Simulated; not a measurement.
**Ta_Al in AlN (P6_3mc), charge −1**

How does the lattice of AlN (P6_3mc) respond to Ta_Al at charge −1, and which states lie at the filling edge? The model is a cell of 72 host atoms with 1 Al taken out and 1 Ta put in.

Method: plane-wave PAW DFT, r2SCAN; relaxation and single points of a defect supercell at fixed charge in a uniform background.

## 1. Starting point

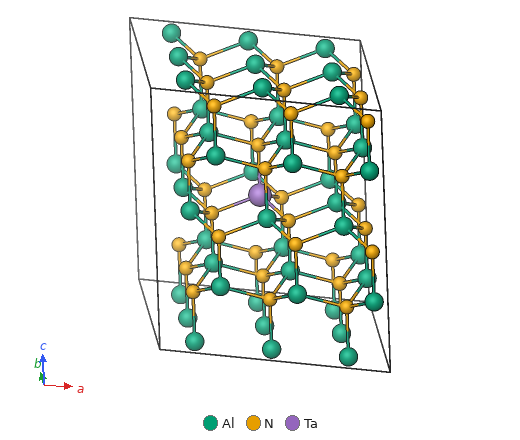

The starting structure, seen slightly off an axis (aluminium teal, nitrogen orange, tantalum purple). Some periodic images of atoms are drawn too.

The cell holds 72 atoms: 35 Al, 36 N and 1 Ta. Its edges and angles: a = 9.320 Å, b = 9.320 Å, c = 9.956 Å, α = 90.0°, β = 90.0°, γ = 120.0°. It derives from AlN (space group P6_3mc). Nearest the centre at fractional (0.444, 0.556, 0.500): Ta34 at 0.00 Å, N11 at 1.89 Å, N43 at 1.89 Å, N35 at 1.89 Å, N40 at 1.90 Å, Al9 at 3.07 Å, Al13 at 3.07 Å, Al41 at 3.07 Å. The cell carries charge −1.

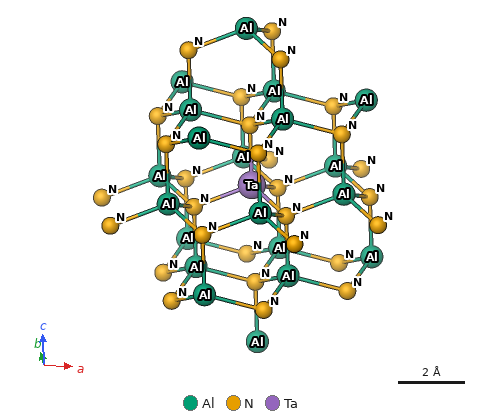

The atoms within 5 Å of the centre.

Structure file:

```xyz
72
Lattice="9.3196 0.0000 0.0000 -4.6598 8.0710 0.0000 0.0000 0.0000 9.9565" Properties=species:S:1:pos:R:3 pbc="T T T"
Al    1.5533    0.8968    2.4852
Al    0.0000    1.7936    4.9743
N     1.5533    0.8968    4.3848
N     0.0000    1.7936    1.8957
Al    1.5533    0.8968    7.4634
Al    0.0000    1.7936    9.9525
N     1.5533    0.8968    9.3631
N     0.0000    1.7936    6.8739
Al    0.0000    3.5871    2.4852
Al   -1.5533    4.4839    4.9743
N     0.0000    3.5871    4.3848
N    -1.5533    4.4839    1.8957
Al    0.0000    3.5871    7.4634
Al   -1.5533    4.4839    9.9525
N     0.0000    3.5871    9.3631
N    -1.5533    4.4839    6.8739
Al   -1.5533    6.2774    2.4852
Al   -3.1065    7.1742    4.9743
N    -1.5533    6.2774    4.3848
N    -3.1065    7.1742    1.8957
Al   -1.5533    6.2774    7.4634
Al   -3.1065    7.1742    9.9525
N    -1.5533    6.2774    9.3631
N    -3.1065    7.1742    6.8739
Al    4.6598    0.8968    2.4852
Al    3.1065    1.7936    4.9743
N     4.6598    0.8968    4.3848
N     3.1065    1.7936    1.8957
Al    4.6598    0.8968    7.4634
Al    3.1065    1.7936    9.9525
N     4.6598    0.8968    9.3631
N     3.1065    1.7936    6.8739
Al    3.1065    3.5871    2.4852
Ta    1.5533    4.4839    4.9743
N     3.1065    3.5871    4.3848
N     1.5533    4.4839    1.8957
Al    3.1065    3.5871    7.4634
Al    1.5533    4.4839    9.9525
N     3.1065    3.5871    9.3631
N     1.5533    4.4839    6.8739
Al    1.5533    6.2774    2.4852
Al    0.0000    7.1742    4.9743
N     1.5533    6.2774    4.3848
N     0.0000    7.1742    1.8957
Al    1.5533    6.2774    7.4634
Al    0.0000    7.1742    9.9525
N     1.5533    6.2774    9.3631
N     0.0000    7.1742    6.8739
Al    7.7663    0.8968    2.4852
Al    6.2130    1.7936    4.9743
N     7.7663    0.8968    4.3848
N     6.2130    1.7936    1.8957
Al    7.7663    0.8968    7.4634
Al    6.2130    1.7936    9.9525
N     7.7663    0.8968    9.3631
N     6.2130    1.7936    6.8739
Al    6.2130    3.5871    2.4852
Al    4.6598    4.4839    4.9743
N     6.2130    3.5871    4.3848
N     4.6598    4.4839    1.8957
Al    6.2130    3.5871    7.4634
Al    4.6598    4.4839    9.9525
N     6.2130    3.5871    9.3631
N     4.6598    4.4839    6.8739
Al    4.6598    6.2774    2.4852
Al    3.1065    7.1742    4.9743
N     4.6598    6.2774    4.3848
N     3.1065    7.1742    1.8957
Al    4.6598    6.2774    7.4634
Al    3.1065    7.1742    9.9525
N     4.6598    6.2774    9.3631
N     3.1065    7.1742    6.8739
```

Known beforehand: the electronic dielectric constant, (4.49, 4.49, 4.72), and the static one, (8.15, 8.15, 9.65), computed on the host (DFPT, PBEsol, on the r2SCAN cell), and a cell off the functional's own equilibrium shifts the ionic part.

The cell's shortest repeat is 9.3 Å.

The total moment is held at 1 μB.

## 2. Relaxing the atoms, r2SCAN

Each atom starts 0.05 Å or so off its site in a random direction: a symmetric start keeps its symmetry, and would miss off-centre moves and Jahn–Teller distortions. Forces are taken at one point at (¼, ¼, ¼). The cell holds 1 electron more than the neutral one, with a uniform background that keeps it neutral on the whole. The electron count is odd, so at least one spin is unpaired; this run locks the moment at 1 μB.

The input, qm1_M1.relax/input.yaml:

```yaml
crystal:
  lattice:
    - [9.31956554, 9.0e-08, 0.0]
    - [-4.65978284, 8.07098046, 0.0]
    - [0.0, 0.0, 9.95647772]
  atoms:
    - { symbol: Al, position: [0.22222222, 0.11111111, 0.24960167] }
    - { symbol: Al, position: [0.11111111, 0.22222222, 0.49960167] }
    - { symbol: "N", position: [0.22222222, 0.11111111, 0.44039833] }
    - { symbol: "N", position: [0.11111111, 0.22222222, 0.19039833] }
    - { symbol: Al, position: [0.22222222, 0.11111111, 0.74960167] }
    - { symbol: Al, position: [0.11111111, 0.22222222, 0.99960167] }
    - { symbol: "N", position: [0.22222222, 0.11111111, 0.94039833] }
    - { symbol: "N", position: [0.11111111, 0.22222222, 0.69039833] }
    - { symbol: Al, position: [0.22222222, 0.44444444, 0.24960167] }
    - { symbol: Al, position: [0.11111111, 0.55555556, 0.49960167] }
    - { symbol: "N", position: [0.22222222, 0.44444444, 0.44039833] }
    - { symbol: "N", position: [0.11111111, 0.55555556, 0.19039833] }
    - { symbol: Al, position: [0.22222222, 0.44444444, 0.74960167] }
    - { symbol: Al, position: [0.11111111, 0.55555556, 0.99960167] }
    - { symbol: "N", position: [0.22222222, 0.44444444, 0.94039833] }
    - { symbol: "N", position: [0.11111111, 0.55555556, 0.69039833] }
    - { symbol: Al, position: [0.22222222, 0.77777778, 0.24960167] }
    - { symbol: Al, position: [0.11111111, 0.88888889, 0.49960167] }
    - { symbol: "N", position: [0.22222222, 0.77777778, 0.44039833] }
    - { symbol: "N", position: [0.11111111, 0.88888889, 0.19039833] }
    - { symbol: Al, position: [0.22222222, 0.77777778, 0.74960167] }
    - { symbol: Al, position: [0.11111111, 0.88888889, 0.99960167] }
    - { symbol: "N", position: [0.22222222, 0.77777778, 0.94039833] }
    - { symbol: "N", position: [0.11111111, 0.88888889, 0.69039833] }
    - { symbol: Al, position: [0.55555556, 0.11111111, 0.24960167] }
    - { symbol: Al, position: [0.44444444, 0.22222222, 0.49960167] }
    - { symbol: "N", position: [0.55555556, 0.11111111, 0.44039833] }
    - { symbol: "N", position: [0.44444444, 0.22222222, 0.19039833] }
    - { symbol: Al, position: [0.55555556, 0.11111111, 0.74960167] }
    - { symbol: Al, position: [0.44444444, 0.22222222, 0.99960167] }
    - { symbol: "N", position: [0.55555556, 0.11111111, 0.94039833] }
    - { symbol: "N", position: [0.44444444, 0.22222222, 0.69039833] }
    - { symbol: Al, position: [0.55555556, 0.44444444, 0.24960167] }
    - { symbol: Ta, position: [0.44444444, 0.55555556, 0.49960167] }
    - { symbol: "N", position: [0.55555556, 0.44444444, 0.44039833] }
    - { symbol: "N", position: [0.44444444, 0.55555556, 0.19039833] }
    - { symbol: Al, position: [0.55555556, 0.44444444, 0.74960167] }
    - { symbol: Al, position: [0.44444444, 0.55555556, 0.99960167] }
    - { symbol: "N", position: [0.55555556, 0.44444444, 0.94039833] }
    - { symbol: "N", position: [0.44444444, 0.55555556, 0.69039833] }
    - { symbol: Al, position: [0.55555556, 0.77777778, 0.24960167] }
    - { symbol: Al, position: [0.44444444, 0.88888889, 0.49960167] }
    - { symbol: "N", position: [0.55555556, 0.77777778, 0.44039833] }
    - { symbol: "N", position: [0.44444444, 0.88888889, 0.19039833] }
    - { symbol: Al, position: [0.55555556, 0.77777778, 0.74960167] }
    - { symbol: Al, position: [0.44444444, 0.88888889, 0.99960167] }
    - { symbol: "N", position: [0.55555556, 0.77777778, 0.94039833] }
    - { symbol: "N", position: [0.44444444, 0.88888889, 0.69039833] }
    - { symbol: Al, position: [0.88888889, 0.11111111, 0.24960167] }
    - { symbol: Al, position: [0.77777778, 0.22222222, 0.49960167] }
    - { symbol: "N", position: [0.88888889, 0.11111111, 0.44039833] }
    - { symbol: "N", position: [0.77777778, 0.22222222, 0.19039833] }
    - { symbol: Al, position: [0.88888889, 0.11111111, 0.74960167] }
    - { symbol: Al, position: [0.77777778, 0.22222222, 0.99960167] }
    - { symbol: "N", position: [0.88888889, 0.11111111, 0.94039833] }
    - { symbol: "N", position: [0.77777778, 0.22222222, 0.69039833] }
    - { symbol: Al, position: [0.88888889, 0.44444444, 0.24960167] }
    - { symbol: Al, position: [0.77777778, 0.55555556, 0.49960167] }
    - { symbol: "N", position: [0.88888889, 0.44444444, 0.44039833] }
    - { symbol: "N", position: [0.77777778, 0.55555556, 0.19039833] }
    - { symbol: Al, position: [0.88888889, 0.44444444, 0.74960167] }
    - { symbol: Al, position: [0.77777778, 0.55555556, 0.99960167] }
    - { symbol: "N", position: [0.88888889, 0.44444444, 0.94039833] }
    - { symbol: "N", position: [0.77777778, 0.55555556, 0.69039833] }
    - { symbol: Al, position: [0.88888889, 0.77777778, 0.24960167] }
    - { symbol: Al, position: [0.77777778, 0.88888889, 0.49960167] }
    - { symbol: "N", position: [0.88888889, 0.77777778, 0.44039833] }
    - { symbol: "N", position: [0.77777778, 0.88888889, 0.19039833] }
    - { symbol: Al, position: [0.88888889, 0.77777778, 0.74960167] }
    - { symbol: Al, position: [0.77777778, 0.88888889, 0.99960167] }
    - { symbol: "N", position: [0.88888889, 0.77777778, 0.94039833] }
    - { symbol: "N", position: [0.77777778, 0.88888889, 0.69039833] }
  host:
    repeats: [3, 3, 2]
    atoms:
      - { symbol: Al, position: [0.66666667, 0.33333333, 0.49920333] }
      - { symbol: Al, position: [0.33333333, 0.66666667, 0.99920333] }
      - { symbol: "N", position: [0.66666667, 0.33333333, 0.88079667] }
      - { symbol: "N", position: [0.33333333, 0.66666667, 0.38079667] }
total_charge: -1
basis:
  ecutwfc: 500
  xc_grid: 2
hamiltonian:
  xc: r2scan
  pseudopotentials: { kind: paw, paw: { folder: soft_1 } }
kpoints:
  mp_grid: { grid: [1, 1, 1], shift: [0.25, 0.25, 0.25] }
magnetization:
  spin_polarized: true
  initial_magnetization: 1
  spin_locking: { lock_magnetization: hard }
scf:
  occupations: { method: fixed }
  max_iter: 80
output:
  forces: true
  charged_corrections:
    epsilon: [4.49, 4.49, 4.72]
    static_epsilon: [8.15, 8.15, 9.65]
    defect_position: [0.444444, 0.555556, 0.499602]
relax:
  f_tol: 0.02
  max_steps: 80
  random_displacement: { amplitude: 0.05, seed: 8523 }
checkpoint:
  write: "../qm1_M1.relax.run"
  compress: false
  write_wavefunctions: true
  write_every: 100000
```

Run with:

```
dft run input.yaml --threads 4 --pin off --max-ram 7536MiB --backend cpu --events-out ev --progress --plain --runs-dir out
```

Numbers of over 12 decimals in the logs are rounded to 6 here.

What it wrote:

```text
[... repeated set-up lines and file paths are left out, and long positions are rounded to six places ...]
Warning: This run holds its total moment fixed (magnetization.spin_locking.lock_magnetization: hard) and mixes its density by anderson or broyden (scf.mixing.algorithm, typed or taken by auto). [...]
Engine: dft, aarch64-unknown-linux-gnu
Pseudopotentials: kind: paw
Pseudopotential: Al, paw, valence charge 3, recommended cutoff 500 eV (meta_gga), soft_1/Al.paw
Pseudopotential: N, paw, valence charge 5, recommended cutoff 500 eV (meta_gga), soft_1/N.paw
Pseudopotential: Ta, paw, valence charge 13, recommended cutoff 500 eV (meta_gga), soft_1/Ta.paw
Functional definition: r2SCAN
  parameter k0 = 0.174
  parameter k1 = 0.065
  parameter a1 = 4.9479
  exchange = r2scan_x(k0 = k0, k1 = k1, a1 = a1)
  correlation = r2scan_c
Crystal: 72 atoms, lattice volume = 748.907 Å³
Basis set: ecut = 500 eV, 18913 PW (Γ), exchange–correlation on 144×144×150 points (8 copies of the dense FFT grid, shifted against one another)
Bands: 222, of which v1, the nominal top of the filled ones, is band 150 counted from 1 (149 counted from 0)
Symmetry: 1 space group operations
k-points: 1
Non-local potential: Al, projectors of the file, l = 0: 2, l = 1: 2, l = 2: 1
Non-local potential: N, projectors of the file, l = 0: 2, l = 1: 2, l = 2: 1
Non-local potential: Ta, projectors of the file, l = 0: 3, l = 1: 2, l = 2: 2, l = 3: 1
PAW form: soft (Blöchl's): semilocal exchange-correlation on the pseudo side does not see the compensation charge
PAW frozen core: Al, regenerated for the run's functional (the file was generated under x = pbe(κ = 0.804, μ = 0.219515), c = pbe(β = 0.066725))
PAW frozen core: N, regenerated for the run's functional (the file was generated under x = pbe(κ = 0.804, μ = 0.219515), c = pbe(β = 0.066725))
PAW frozen core: Ta, regenerated for the run's functional (the file was generated under x = pbe(κ = 0.804, μ = 0.219515), c = pbe(β = 0.066725))
PAW one-centre angular grid: Al, 302 points (default); XC on 160 Gauss nodes
PAW one-centre angular grid: N, 302 points (default); XC on 160 Gauss nodes
PAW one-centre angular grid: Ta, 590 points (default); XC on 160 Gauss nodes
Initial density: superposition of atomic densities (chi_scale 0.1, normalization cell, long waves kept (reshape's long-wave potential 0.30 eV rms))
Starting moments: Σ|m| = 1 μB on 72 of 72 sites
Initial wavefunctions: pseudopotential atomic-orbital guess
Functional: x = r2scan, c = r2scan; τ floored in thin density (d = 2e-4 eV/Å³)
SCF iter   1: F=—  HF=-42846.739868 eV  |F-HF|=—  |Δ(HF+E_count)|=         —  Δρ=6.63e-2 (↑6.63e-2 ↓6.55e-2)  dr2=1.74e2  dr2_τ=4.94e0  dr2_m=2.49e-1  M=1.000 μB ∫|m|=1.014 μB  β_m=1.20  ethr=3.10e-3  ⟨swp⟩=4.0  Hψ=1508  notcnv=0  defer=136
preconditioner: auto → Resta (q_TF=auto, 2.341 Å⁻¹)  ε∞=3.4  [insulator: Δε(μ)=0.079 eV  Ē_g=14.985 eV  n_scr=162 (ndim 8)  ℏωp=23.1 eV  f_vac=0.000  ε∞_Penn≈3.4]
spin=Collinear: Resta preconditioning applied to the charge; magnetization (m = ρ↑ − ρ↓) channel mixes plain (no charge-response kernel on spin).
SCF iter   2: F=—  HF=-42813.560342 eV  |F-HF|=—  |Δ(HF+E_count)|=    3.32e1  Δρ=3.48e-2 (↑3.47e-2 ↓3.48e-2)  dr2=4.81e1  dr2_τ=3.72e-1  dr2_m=2.06e-2  M=1.000 μB ∫|m|=1.310 μB  β_m=1.20  ethr=3.10e-3  ⟨swp⟩=3.0  Hψ=775  notcnv=0  defer=137  κ⁻¹=1.0e0(r=1)
SCF iter   3: F=—  HF=-42809.132957 eV  |F-HF|=—  |Δ(HF+E_count)|=    4.43e0  Δρ=1.75e-2 (↑1.75e-2 ↓1.75e-2)  dr2=5.75e0  dr2_τ=6.96e-2  dr2_m=2.67e-2  M=1.000 μB ∫|m|=1.787 μB  β_m=1.20  ethr=3.10e-3  ⟨swp⟩=3.0  Hψ=786  notcnv=0  defer=133  κ⁻¹=6.9e-2(r=2)
SCF iter   4: F=—  HF=-42809.722406 eV  |F-HF|=—  |Δ(HF+E_count)|=   5.89e-1  Δρ=1.24e-2 (↑1.23e-2 ↓1.24e-2)  dr2=2.52e0  dr2_τ=3.61e-2  dr2_m=3.22e-3  M=1.000 μB ∫|m|=2.047 μB  β_m=1.20  ethr=1.92e-3  ⟨swp⟩=2.0  Hψ=398  notcnv=0  defer=139  κ⁻¹=9.7e-3(r=3)
[...]
Magnetization: 1.0000 μB (150.0000 up, 149.0000 down)
Absolute magnetization: 2.2794 μB (∫|ρ↑−ρ↓|, with the PAW one-centre terms)
Spin contamination: 0.8106 ħ² per cell (⟨S²⟩ above its minimum at these occupations)
Per-site moments (μB) at R_I (Å): [(6.458183660869872e-5, 0.775817), (-0.00658453, 0.763551), (-0.025546, 0.767711), [... 69 left out ...]
Free energy (F): -42814.545854 eV
Harris-Foulkes:  -42814.545854 eV  (|F-HF|=1.05e-8)
Internal energy: -42814.545854 eV  (E = F + TS)
E sigma→0 (E₀):  -42814.545854 eV
Fermi energy:    11.194094 (↑ 11.138687, ↓ 11.194094) eV
--- Per-component energies (eV) ---
  E_band       = 253.027715
  E_kinetic    = 6081.007961
  E_local      = -8736.644052  (includes V_loc(G=0)·N_el)
  E_nonlocal   = 1555.417406
  E_hartree    = 3297.490891
  E_xc         = -3750.270606
  E_vxc        = -4491.033049  (∫ρ·V_xc dr)
  E_paw        = -29640.166752  (= ΣΔE_a)
  E_vpaw       = -989.827102  (= ΣTr[D̂ρ^β])
  E_aug_tail   = 0.000410  (compensation charges beyond the density's cutoff)
  E_vtau       = 239.124364  (kinetic-family band-sum trace: ∫τ·v_τ [+ j·A + Jᵃ·Aᵃ] dr)
  E_ewald      = -11617.456458
  E_core_change = -3.924654  (= ΣΔE_core)
  E_smearing   = -0.000000  (= −TS)
  E_closure    = 0.000000  (closes the sum)
  E_deformation_potential = -17.562646  (in the stress; not in F)
  Σ components = -42814.545854   (vs F -42814.545854, Δ=0.00e0)
--- Forces (eV/Å), atoms counted from 1 ---
  atom   1  Al    -0.00110289     0.00172458    -0.00064968
  atom   2  Al     0.00250097    -0.00318484     0.00602909
  [... 6 atoms left out ...]
  atom   9  Al    -0.00019565    -0.00019925    -0.00577588
  [... 1 atom left out ...]
  atom  11  N     -0.00616175     0.00287023     0.00091100
  [... 1 atom left out ...]
  atom  13  Al    -0.00257853    -0.00344452     0.00283216
  [... 20 atoms left out ...]
  atom  34  Ta     0.00095516     0.00830367    -0.00300461
  atom  35  N      0.00549484     0.00062354     0.00403147
  [... 1 atom left out ...]
  atom  37  Al     0.00147425    -0.00242138     0.00276877
  [... 2 atoms left out ...]
  atom  40  N      0.00143069     0.00185340    -0.00267416
  atom  41  Al     0.00079683    -0.00128944     0.00172611
  [... 1 atom left out ...]
  atom  43  N      0.00123276    -0.00137498     0.00534548
  [... 1 atom left out ...]
  atom  45  Al     0.00025407     0.00208560     0.00189046
  [... 27 atoms left out ...]
  max |Σ_I F_I| component: 6.22e-2 eV/Å
--- Charged-cell corrections in eV (Makov–Payne, q = -1.000 e, ε = [8.150, 8.150, 9.650]) ---
  F (periodic)     = -42814.545854  (uncorrected; the corrections below are reported, never added to it)
  E_corr1          = +0.262777  (monopole, q²α_M/2ε̄L, of the cell on which ε is isotropic)
  F Makov-Payne    = -42814.283076  (F + E_corr1; no measured alignment; for a localised charge, not one spread in a band: unchecked)
  no potential alignment in this run, which stands beside a crystal: run the host's input off dft write-host-input, and read the two finished runs by dft place-levels (neither reads a slab, a wire or a sheet, whose cell leaves a vacuum)
--- Band table (eV) ---
  k-point 0 ↑: bands = ["-59.1099", "-25.4435", "-25.3667", "-25.0417", [... 214 left out ...] "18.0632", "18.1381", "18.2260", "18.3215"]
  k-point 0 ↓: bands = ["-58.7022", "-24.8094", "-24.7417", "-24.3902", [... 214 left out ...] "18.0657", "18.1429", "18.2459", "18.3218"]
--- Relaxed structure (12 steps of the walk, 11 accepted, 0 SCFs on fresh bases) ---
  F+E_penalty+E_count = -42814.54585392 eV   max|allowed force component| = 8.316e-3 eV/Å
  atoms:
    - { symbol: Al, position: [0.222421, 0.110772, 0.249060] }
    - { symbol: Al, position: [0.117724, 0.224969, 0.503427] }
    [... 6 atoms left out ...]
    - { symbol: Al, position: [0.214172, 0.440103, 0.245064] }
    [... 1 atom left out ...]
    - { symbol: N, position: [0.188170, 0.431971, 0.429612] }
    [... 1 atom left out ...]
    - { symbol: Al, position: [0.226059, 0.445279, 0.748650] }
    [... 20 atoms left out ...]
    - { symbol: Ta, position: [0.437123, 0.539856, 0.469206] }
    - { symbol: N, position: [0.577439, 0.431434, 0.429506] }
    [... 1 atom left out ...]
    - { symbol: Al, position: [0.553208, 0.445141, 0.748661] }
    [... 2 atoms left out ...]
    - { symbol: N, position: [0.446699, 0.558744, 0.696319] }
    - { symbol: Al, position: [0.558017, 0.782114, 0.251835] }
    [... 1 atom left out ...]
    - { symbol: N, position: [0.566813, 0.800260, 0.439823] }
    [... 1 atom left out ...]
    - { symbol: Al, position: [0.555674, 0.777300, 0.750255] }
    [... 27 atoms left out ...]
[key lines of the parts left out:]
SCF converged after 2 iterations
```

Run time: 5 min. Hardware: 4 threads of Arm Neoverse V2, shared host; peak memory 2.7 GiB.

(Continued in part 2 of 2.)

[Logs are printed without paths, hosts, clocks, repeated set-up lines and the standing remarks that a program may print on its own settings, such as how far it seeks lower states.]

[Hosts, paths, dates, database ids (printed as entryN), source tags and the programs' standing remarks are cut or masked in the printed files.]

[A defect's name tells the site on which it was built; relaxed atoms can leave that site.]

[For some hosts the program warned that the k-mesh of the response run may be too coarse for force constants and the static dielectric constant; such warnings are not shown here.]
